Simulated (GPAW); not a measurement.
# InP: optical spectrum from first principles

Aim: the dielectric function of InP, and the optical constants that follow from it.

Main program and level: GPAW 26.7.0; DFT, LDA, plane-wave PAW (GPAW data sets), scalar-relativistic, RPA, optical limit.

## Step 1: Set-up

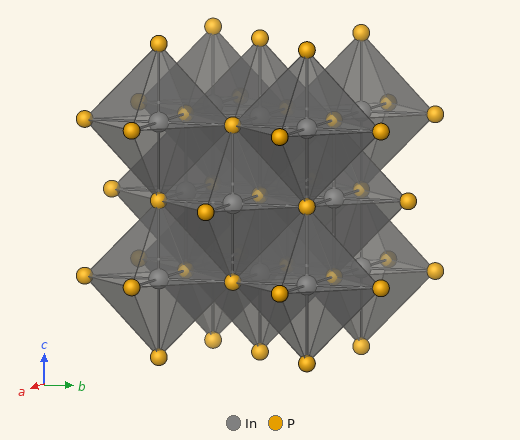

The cell as given, slightly off an axis (indium grey, phosphorus orange). This picture shows the conventional cell, with its axes. Some periodic images of atoms are drawn too.

Structure file:

```cif
data_structure
_symmetry_space_group_name_H-M 'P 1'
_symmetry_Int_Tables_number 1
_cell_length_a 4.0376
_cell_length_b 4.0376
_cell_length_c 4.0376
_cell_angle_alpha 60.000
_cell_angle_beta 60.000
_cell_angle_gamma 60.000
_cell_volume 46.54
loop_
_atom_site_label
_atom_site_type_symbol
_atom_site_fract_x
_atom_site_fract_y
_atom_site_fract_z
_atom_site_occupancy
In1 In 0.00000 0.00000 0.00000 1
P2 P 0.50000 0.50000 0.50000 1
```

## Step 2: Ground state

The self-consistent density comes first; it also tells whether there is a gap, which decides the occupations and the need for a Drude term.

This step: DFT, LDA, plane-wave PAW (GPAW data sets), scalar-relativistic, ground state (GPAW 26.7.0).

Contents of gs.py:

```python
from ase import Atoms
from ase.dft.bandgap import bandgap
from gpaw import GPAW, PW, FermiDirac

atoms = Atoms(['In', 'P'],
              cell=[[0.000000000000, 2.855000000000, 2.855000000000],
                    [2.855000000000, 0.000000000000, 2.855000000000],
                    [2.855000000000, 2.855000000000, 0.000000000000]],
              scaled_positions=[[0.000000000000, 0.000000000000, 0.000000000000],
                                [0.500000000000, 0.500000000000, 0.500000000000]],
              pbc=[True, True, True])
atoms.calc = GPAW(mode=PW(400), xc='LDA', kpts={'size': (7, 7, 7), 'gamma': True},
                  occupations=FermiDirac(0.05), maxiter=150, txt='gs.txt')
print('energy (eV)', atoms.get_potential_energy())
print('Fermi level (eV)', atoms.calc.get_fermi_level())
print('valence electrons', atoms.calc.get_number_of_electrons())
print('gap (eV)', bandgap(atoms.calc, output=None)[0])
print('direct gap (eV)', bandgap(atoms.calc, direct=True, output=None)[0])
atoms.calc.write('gs.gpw')
```

Run with:

```sh
$ OMP_NUM_THREADS=1 python gs.py
```

Numbers of over 12 decimals in the logs are rounded to 6 here.

The log of the run:

```text
__  _  _
 | _ |_)|_||  |
 |__||  | ||/\| - 26.7.0

Versions:
  Python: 3.12.14
  ASE:    3.29.0
  Numpy:  2.5.5
  Scipy:  1.18.1
  Libxc:  7.0.0

Input parameters:
  mode=PW(ecut=400.0),
  kpts=MonkhorstPack(size=(7, 7, 7), gamma=True),
  maxiter=150,
  occupations=Occupations(name='fermi-dirac', width=0.05, fixmagmom=False),
  xc=XC(name='LDA')

Diagonalizing LCAO Hamiltonian
Converting LCAO to pw mode

                P

       In

Atoms  # Å, Bohr magnetons
|   | symbol |        x |        y |        z |    initial magnetic moments |
| 0 |     In | 0.000000 | 0.000000 | 0.000000 | ( 0.0000,  0.0000,  0.0000) |
| 1 |      P | 2.855000 | 2.855000 | 2.855000 | ( 0.0000,  0.0000,  0.0000) |

Unit cell  # Å
| periodic |        x |        y |        z |  lengths |    angles |
|      yes | 0.000000 | 2.855000 | 2.855000 | 4.037580 | 60.000000 |
|      yes | 2.855000 | 0.000000 | 2.855000 | 4.037580 | 60.000000 |
|      yes | 2.855000 | 2.855000 | 0.000000 | 4.037580 | 60.000000 |

Number of symmetries: 48
Symmetry operations  # r_c * U_cc + t_c -> r_c
|    | kind |            matrix            |
|  0 |  σ   |  1, 0, 0,  1, 0,-1,  1,-1, 0 |
|  1 |  C2  |  1, 0, 0,  1,-1, 0,  1, 0,-1 |
|  2 |  E   |  1, 0, 0,  0, 1, 0,  0, 0, 1 |
|  3 |  σ   |  1, 0, 0,  0, 0, 1,  0, 1, 0 |
|  4 |  C4  |  1, 0,-1,  1, 0, 0,  1,-1, 0 |
|  5 |  S6  |  1, 0,-1,  1,-1, 0,  1, 0, 0 |
|  6 |  σ   |  1, 0,-1,  0, 1,-1,  0, 0,-1 |
|  7 |  C3  |  1, 0,-1,  0, 0,-1,  0, 1,-1 |
|  8 |  S6  |  1,-1, 0,  1, 0, 0,  1, 0,-1 |
|  9 |  C4  |  1,-1, 0,  1, 0,-1,  1, 0, 0 |
| 10 |  C3  |  1,-1, 0,  0,-1, 1,  0,-1, 0 |
| 11 |  σ   |  1,-1, 0,  0,-1, 0,  0,-1, 1 |
| 12 |  σ   |  0, 1, 0,  1, 0, 0,  0, 0, 1 |
| 13 |  C4  |  0, 1, 0,  0, 1,-1, -1, 1, 0 |
| 14 |  C3  |  0, 1, 0,  0, 0, 1,  1, 0, 0 |
| 15 |  S6  |  0, 1, 0, -1, 1, 0,  0, 1,-1 |
| 16 |  C2  |  0, 1,-1,  1, 0,-1,  0, 0,-1 |
| 17 |  σ   |  0, 1,-1,  0, 1, 0, -1, 1, 0 |
| 18 |  S4  |  0, 1,-1,  0, 0,-1,  1, 0,-1 |
| 19 |  C4  |  0, 1,-1, -1, 1, 0,  0, 1, 0 |
| 20 |  C3  |  0, 0, 1,  1, 0, 0,  0, 1, 0 |
| 21 |  σ   |  0, 0, 1,  0, 1, 0,  1, 0, 0 |
| 22 |  S6  |  0, 0, 1,  0,-1, 1, -1, 0, 1 |
| 23 |  C4  |  0, 0, 1, -1, 0, 1,  0,-1, 1 |
| 24 |  S4  |  0, 0,-1,  1, 0,-1,  0, 1,-1 |
| 25 |  C3  |  0, 0,-1,  0, 1,-1,  1, 0,-1 |
| 26 |  C2  |  0, 0,-1,  0,-1, 0, -1, 0, 0 |
| 27 |  S6  |  0, 0,-1, -1, 0, 0,  0,-1, 0 |
| 28 |  S4  |  0,-1, 1,  1,-1, 0,  0,-1, 0 |
| 29 |  C4  |  0,-1, 1,  0, 0, 1, -1, 0, 1 |
| 30 |  C2  |  0,-1, 1,  0,-1, 0,  1,-1, 0 |
| 31 |  σ   |  0,-1, 1, -1, 0, 1,  0, 0, 1 |
| 32 |  C3  |  0,-1, 0,  1,-1, 0,  0,-1, 1 |
| 33 |  S6  |  0,-1, 0,  0, 0,-1, -1, 0, 0 |
| 34 |  S4  |  0,-1, 0,  0,-1, 1,  1,-1, 0 |
| 35 |  C2  |  0,-1, 0, -1, 0, 0,  0, 0,-1 |
| 36 |  C2  | -1, 1, 0,  0, 1, 0,  0, 1,-1 |
| 37 |  S6  | -1, 1, 0,  0, 1,-1,  0, 1, 0 |
| 38 |  S4  | -1, 1, 0, -1, 0, 1, -1, 0, 0 |
| 39 |  C3  | -1, 1, 0, -1, 0, 0, -1, 0, 1 |
| 40 |  S6  | -1, 0, 1,  0, 0, 1,  0,-1, 1 |
| 41 |  C2  | -1, 0, 1,  0,-1, 1,  0, 0, 1 |
| 42 |  C3  | -1, 0, 1, -1, 1, 0, -1, 0, 0 |
| 43 |  S4  | -1, 0, 1, -1, 0, 0, -1, 1, 0 |
| 44 |  C2  | -1, 0, 0,  0, 0,-1,  0,-1, 0 |
| 45 |  i   | -1, 0, 0,  0,-1, 0,  0, 0,-1 |
| 46 |  σ   | -1, 0, 0, -1, 1, 0, -1, 0, 1 |
| 47 |  C2  | -1, 0, 0, -1, 0, 1, -1, 1, 0 |

BZ-sampling:
  Number of BZ points: 343
  Number of IBZ points: 20

  Monkhorst-Pack size: [7, 7, 7]
  Monkhorst-Pack shift: [0, 0, 0]

K-points  # in reciprocal-cell coordinates
|     |                                coordinates |     weight |
|   0 | (  0.00000000,   0.00000000,   0.00000000) | 0.00291545 |
|   1 | (  0.14285714,   0.14285714,   0.00000000) | 0.01749271 |
|   2 | (  0.14285714,   0.14285714,   0.14285714) | 0.02332362 |
|   3 | (  0.28571429,   0.14285714,   0.14285714) | 0.03498542 |
|   4 | (  0.28571429,   0.28571429,   0.00000000) | 0.01749271 |
|   5 | (  0.28571429,   0.28571429,   0.14285714) | 0.06997085 |
|   6 | (  0.28571429,   0.28571429,   0.28571429) | 0.02332362 |
|   7 | (  0.42857143,  -0.28571429,  -0.28571429) | 0.03498542 |
|   8 | (  0.42857143,   0.28571429,  -0.42857143) | 0.13994169 |
|   9 | (  0.42857143,   0.28571429,  -0.28571429) | 0.06997085 |
| ... |                                            |            |
|  19 | (  0.42857143,   0.42857143,   0.42857143) | 0.02332362 |

Plane wave coefficients: 869
Cutoff: 400.0 eV

Spin-components: 1 (collinear spins)
Bands:           13
Projectors:      11
Spin-degeneracy: 2
Datatype:        complex128

Parallelization:
  kpt:    1
  domain: 1
  band:   1

Density:
  Valence electrons: 18.0
  Components: 1
  Grid points: [20 20 20]
  Charge: 0.0  # |e|

Potential:
  Grid points: [20 20 20]

species:
  In:
    name:    Indium
    id:
    Z:       49.0
    valence: 13
    core:    36
    charge:  0.0  # [|e|]
    compensation charges:
      type: gauss
      rc: 0.36  # [Å]
      lmax: 2
    cutoffs:
      filter: 2.09  # [Å]
      core: 2.48  # [Å]
    projectors
    | kind |    occ | energy [eV] | rcut [Å] |
    |   5s |  2.000 |      -8.474 |    1.185 |
    |   5p |  1.000 |      -2.700 |    1.244 |
    |   4d | 10.000 |     -18.723 |    1.148 |
    |    s |        |      18.738 |    1.185 |
    |    p |        |      24.512 |    1.244 |
    |    d |        |       8.489 |    1.148 |

    Using partial waves for In as LCAO basis

  P:
    name:    Phosphorus
    id:
    Z:       15.0
    valence: 5
    core:    10
    charge:  0.0  # [|e|]
    compensation charges:
      type: gauss
      rc: 0.30  # [Å]
      lmax: 2
    cutoffs:
      filter: 1.69  # [Å]
      core: 1.81  # [Å]
    projectors
    | kind |    occ | energy [eV] | rcut [Å] |
    |   3s |  2.000 |     -14.015 |    0.953 |
    |   3p |  3.000 |      -5.596 |    0.953 |
    |    s |        |      13.197 |    0.953 |
    |    p |        |      21.615 |    0.953 |
    |    d |        |       0.000 |    0.953 |

    Using partial waves for P as LCAO basis

Reference energy: -169106.896229  # eV

eigensolver:
  PPCG
  Converge bands: occupied
  niter=2

density mixing:
  MSR1-Mixer
  Pratt-step length: 0.05
  Maximum mixing coefficient: 0.75
  Old densities: 10
  SVD Regularization: 0.005
  Good broyden scale: 1.0
  Trust region scale: 1.0
  Backstep threshold: 4.0
  History deletion threshold: 6.0
  Fourier metric: weight=20.0, sigma=0.015

occupation numbers:
  Fermi-Dirac:
    width: 0.0500  # eV

poisson solver:
  ecut: 3200.0  # eV

xc functional:
  name: None

convergence criteria:
- Maximum [total energy] change in last 3 cyles: 0.0005 eV / valence electron
- Maximum integral of absolute [dens]ity change: 0.0001 electrons / valence electron
- Maximum integral of absolute [eigenst]ate change: 4e-08 eV^2 / valence electron
maximum number of iterations: 150

SCF iterations
|iter     |      energy | eigst |  dens |
|iter:   1||   -9.387335 | -0.53 |       |
|iter:   2||   -9.338225 | -2.46 | -1.25 |
|iter:   3||   -9.165182 | -1.85 | -1.29 |
|iter:   4||   -9.160243 | -3.62 | -1.80 |
|iter:   5||   -9.159945c| -4.60 | -2.32 |
|iter:   6||   -9.159955c| -5.76 | -3.14 |
|iter:   7||   -9.159953c| -7.05 | -3.74 |
|iter:   8||   -9.159953c| -7.62c| -4.68c|

Converged in 8 steps
SCF loop duration: 1.934 s (0.242 s/step)
Energy contributions relative to reference atoms: (reference = -169106.896229)

Energy contributions:
  Kinetic:          10.229803
  Coulomb:         -10.326315
  Zero:              0.270846
  External:          0.000000
  Xc:               -9.330594
  Entropy:          -0.007388
  Spinorbit:         0.000000
  ----------------------------
  Free energy:      -9.163647
  Extrapolated:     -9.159953

dipole moment: (-19.291697, -19.291697, -19.291697)  # |e|*Ang

Fermi level: 5.474
Eigenvalues  # (at kpt = [0.000, 0.000, 0.000])
| band index |      eig [eV] | occ [0-2] |
|          0 |        -8.507 |     2.000 |
|        ... |               |           |
|          2 |        -8.484 |     2.000 |
|          3 |        -8.484 |     2.000 |
|          4 |        -8.484 |     2.000 |
|          5 |        -5.978 |     2.000 |
|          6 |         5.043 |     2.000 |
|          7 |         5.174 |     1.995 |
|          8 |         5.174 |     1.995 |
|          9 |         5.174 |     1.995 |
|         10 |        13.135 |     0.000 |
|         11 |        13.135 |     0.000 |
|         12 |        13.135 |     0.000 |

No gap
No difference between direct/indirect transitions

--- standard output ---
energy (eV) -9.159953
Fermi level (eV) 5.473612
valence electrons 18.0
gap (eV) 0.0
direct gap (eV) 0.0
```

Elapsed: 3.8 s, on 1 thread of Intel Xeon Platinum 8488C (Sapphire Rapids), shared host; peak memory 0.13 GiB.

Read-outs, printed or worked out from the files:

| Item | Value |
| --- | --- |
| energy | -9.160 eV |
| Fermi energy | 5.474 eV |
| electrons | 18 |

There are states at the Fermi level within the smearing, so the occupations stay smeared and the carriers get a Drude term.

## Step 3: Bands for the response

At the fixed density, many empty bands are solved on the mesh of the response, since the spectrum sums over them.

This step: DFT, LDA, plane-wave PAW (GPAW data sets), scalar-relativistic, bands at fixed density (GPAW 26.7.0).

Contents of nscf.py:

```python
from ase.dft.bandgap import bandgap
from gpaw import GPAW, FermiDirac

calc = GPAW('gs.gpw').fixed_density(kpts={'size': (16, 16, 16), 'gamma': True}, nbands=39, convergence={'bands': 33},
                                    occupations=FermiDirac(0.05), txt='nscf.txt')
print('gap (eV)', bandgap(calc, output=None)[0])
print('direct gap (eV)', bandgap(calc, direct=True, output=None)[0])
print('top band over the Fermi level (eV)', min(calc.get_eigenvalues(kpt=k)[32] for k in range(len(calc.get_ibz_k_points()))) - calc.get_fermi_level())
calc.write('full.gpw', mode='all')
```

Run with:

```sh
$ OMP_NUM_THREADS=1 python nscf.py
```

The log of the run:

```text
Diagonalizing LCAO Hamiltonian
Converting LCAO to pw mode
convergence criteria:
- Maximum integral of absolute [eigenst]ate change: 4e-08 eV^2 / valence electron
maximum number of iterations: 150

SCF iterations
|iter     |      energy | eigst |  dens |
|iter:   1||             | +3.31 |       |
|iter:   2||             | +1.77 |       |
|iter:   3||             | +0.64 |       |
|iter:   4||             | -0.29 |       |
|iter:   5||             | -1.02 |       |
|iter:   6||             | -1.62 |       |
|iter:   7||             | -2.18 |       |
|iter:   8||             | -2.67 |       |
|iter:   9||             | -3.17 |       |
|iter:  10||             | -3.63 |       |
|iter:  11||             | -4.12 |       |
|iter:  12||             | -4.67 |       |
|iter:  13||             | -5.20 |       |
|iter:  14||             | -5.77 |       |
|iter:  15||             | -6.30 |       |
|iter:  16||             | -6.79 |       |
|iter:  17||             | -7.23 |       |
|iter:  18||             | -7.73c|       |
SCF steps: 18
  __  _  _
 | _ |_)|_||  |
 |__||  | ||/\| - 26.7.0

Versions:
  Python: 3.12.14
  ASE:    3.29.0
  Numpy:  2.5.5
  Scipy:  1.18.1
  Libxc:  7.0.0

Input parameters:
  mode=PW(ecut=400.0),
  convergence={'bands': 33},
  gpts=array([20, 20, 20]),
  kpts=MonkhorstPack(size=(16, 16, 16), gamma=True),
  maxiter=150,
  nbands=39,
  occupations=Occupations(name='fermi-dirac', width=0.05, fixmagmom=False),
  parallel={},
  xc=XC(name='LDA')

--- standard output ---
gap (eV) 0.0
direct gap (eV) 0.0
top band over the Fermi level (eV) 27.079258
```

It took 78 s on 1 thread; peak memory 0.24 GiB.

(Part 1 of 2 ends here.)

[Machine, clock and banner lines and Python warnings are left out of the logs.]

[Logs are printed without paths, hosts, clocks, repeated set-up lines and the standing remarks that a program may print on its own settings, such as how far it seeks lower states.]

[Hosts, paths, dates, database ids (printed as entryN), source tags and the programs' standing remarks are cut or masked in the printed files.]
